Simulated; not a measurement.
# Zn$_{6}$O$_{7}$: single-point calculation

The run: single-point calculation of Zn$_{6}$O$_{7}$. Method and program: RKS CAM-B3LYP/6-31G*.

Some settings of this run were made unusual or wrong on purpose. The geometry comes from this level: r2SCAN-D4/def2-SVP. Figures and captions count atoms from 1; the log counts them from 0 in places.

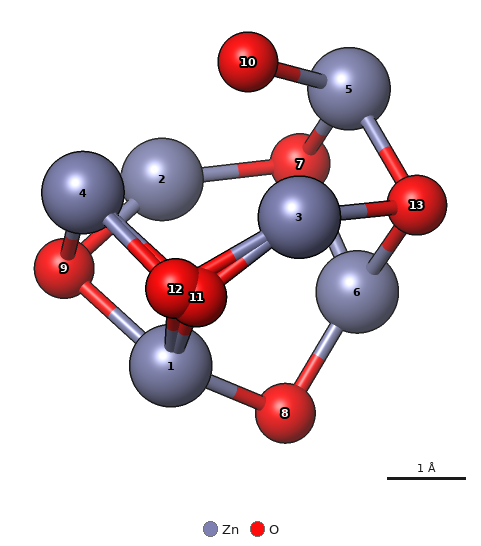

Fig. 1: The structure as given in the input (ball-and-stick view, seen at a tilt; atoms are numbered from 1 in the order of the input). Sticks mark near contacts. Bond lengths as drawn: O–O 0.30 Å and O–Zn 1.68 to 2.12 Å.

## What the run reported

| quantity | value |
| --- | --- |
| outcome | converged |
| total energy | −304061.3618 eV |
| SCF solution under orbital rotations | stable |
| largest force (length of the vector) | 5423.125 eV/Å |
| dipole moment | 4.02 D |
| hardware | 6 threads of Arm Neoverse V1, 23 GiB of memory available, shared host |
| wall time | 78 s (CPU time 7.4 min) |
| peak memory | 2.6 GiB |

## What went wrong

This input holds a deliberate fault: two atoms are placed far too close. The program still converged, but the numbers can't be taken as results for the intended system.

## The input
```yaml
crystal:
  periodic: [false, false, false]
  atoms:
    - {symbol: Zn, position_ang: [-1.458313, 1.493100, 0.164022]}
    - {symbol: Zn, position_ang: [-1.169949, -1.256898, -0.431056]}
    - {symbol: Zn, position_ang: [1.430593, 1.041468, 0.081917]}
    - {symbol: Zn, position_ang: [-0.343374, 0.651684, -2.107083]}
    - {symbol: Zn, position_ang: [1.457367, -1.575968, 0.611690]}
    - {symbol: Zn, position_ang: [-0.213757, -0.105210, 2.079818]}
    - {symbol: O, position_ang: [-0.349189, -1.896817, 1.107138]}
    - {symbol: O, position_ang: [-1.465347, 1.209973, 1.961285]}
    - {symbol: O, position_ang: [-2.024075, 0.206598, -1.233804]}
    - {symbol: O, position_ang: [1.744050, -0.750942, -1.123027]}
    - {symbol: O, position_ang: [0.248898, 2.021051, -0.605039]}
    - {symbol: O, position_ang: [0.198898, 2.021051, -0.905039]}
    - {symbol: O, position_ang: [1.713284, 0.050856, 1.649168]}
basis:
  gaussian: {orbitals: "6-31G*"}
hamiltonian: {xc: {name: CAM-B3LYP}}
scf: {omitted_lower_state_checks: [starts]}
output: {forces: true}
```

Launch command:
```bash
dft run in.yaml --threads 6 --pin off --events-out ev --progress --plain --max-ram 7833MiB
```

## Output
```
Functional definition: CAM-B3LYP
  name "CAM-B3LYP"
  cite "Yanai, Tew & Handy, Chem. Phys. Lett. 393, 51 (2004) doi:10.1016/j.cplett.2004.06.011"
  cite "Iikura, Tsuneda, Yanai & Hirao, J. Chem. Phys. 115, 3540 (2001) doi:10.1063/1.1383587"
  cite "Becke, Phys. Rev. A 38, 3098 (1988) doi:10.1103/PhysRevA.38.3098"
  cite "Lee, Yang & Parr, Phys. Rev. B 37, 785 (1988) doi:10.1103/PhysRevB.37.785"
  cite "Vosko, Wilk & Nusair, Can. J. Phys. 58, 1200 (1980) doi:10.1139/p80-159"
  parameter alpha = 0.19
  parameter beta = 0.46
  parameter omega = 0.33/bohr
  parameter ac = 0.81
  # Exact exchange under (alpha + beta erf(omega r))/r, Becke's under what is left of 1/r.
  exchange = (1 - alpha - beta)*b88_x + beta*b88_x_sr(omega) + alpha*exact_x + beta*exact_x_lr(omega)
  correlation = (1 - ac)*vwn5_c + ac*lyp_c
these checks for a lower state are left out or cut short: starts
2839 factors; integrals over basis functions are off by at most 9.8e-4 eV
506 factors; integrals over basis functions are off by at most 1.8e-5 eV
mean field evaluation 1: about -304000.1814 eV, gradient 1.8e2 eV
mean field evaluation 2: about -303192.2675 eV, gradient 5.3e2 eV
mean field evaluation 4: about -304038.2321 eV, gradient 1.0e2 eV
mean field evaluation 8: about -304060.5192 eV, gradient 3.6e0 eV
mean field evaluation 16: about -304061.3613 eV, gradient 2.9e-1 eV
mean field evaluation 32: about -304061.3617 eV, gradient 1.9e-4 eV
a density is far from that of the atoms, so the factors are made again for it
3027 factors; integrals over basis functions are off by at most 1.2e-3 eV
508 factors; integrals over basis functions are off by at most 1.6e-5 eV
mean field -304061.36168398 eV, -11174.0489416928 hartree, gradient 5.2e-5 eV, S^2 0.000000; 0 other end points of the search recorded, 0 dependent functions left out
the calculation of the forces begins
reference -304061.36182284 eV, -11174.0489467961 hartree; 118, 118 occupied and 203, 203 virtual orbitals, 3027 factors
Total energy: -304061.36182284 eV, -11174.0489467961 hartree
Atom 0 at    -1.458313     1.493100     0.164022 Å, force    -5.418002    -0.196887     2.509480 eV/Å
Atom 1 at    -1.169949    -1.256898    -0.431056 Å, force    -0.135861     0.083604     0.978323 eV/Å
Atom 2 at     1.430593     1.041468     0.081917 Å, force    11.143041    -8.952584     4.331791 eV/Å
Atom 3 at    -0.343374     0.651684    -2.107083 Å, force    -1.306800    -4.762660    -2.731043 eV/Å
Atom 4 at     1.457367    -1.575968     0.611690 Å, force     0.393526     0.726161    -1.358500 eV/Å
Atom 5 at    -0.213757    -0.105210     2.079818 Å, force     0.431188    -0.057505     0.074621 eV/Å
Atom 6 at    -0.349189    -1.896817     1.107138 Å, force    -0.522804     0.666666    -0.720862 eV/Å
Atom 7 at    -1.465347     1.209973     1.961285 Å, force     0.482767    -0.520273    -0.906636 eV/Å
Atom 8 at    -2.024075     0.206598    -1.233804 Å, force     1.280073    -1.933574    -0.219395 eV/Å
Atom 9 at     1.744050    -0.750942    -1.123027 Å, force    -2.174117     0.958878     1.369546 eV/Å
Atom 10 at     0.248898     2.021051    -0.605039 Å, force   885.156883     4.040377  5346.492354 eV/Å
Atom 11 at     0.198898     2.021051    -0.905039 Å, force  -888.153858     9.724915 -5349.894599 eV/Å
Atom 12 at     1.713284     0.050856     1.649168 Å, force    -1.176037     0.222883     0.074919 eV/Å
Dipole moment:    -0.096519     0.240039    -0.796391 e Å
Checks for a lower state left out: starts
```
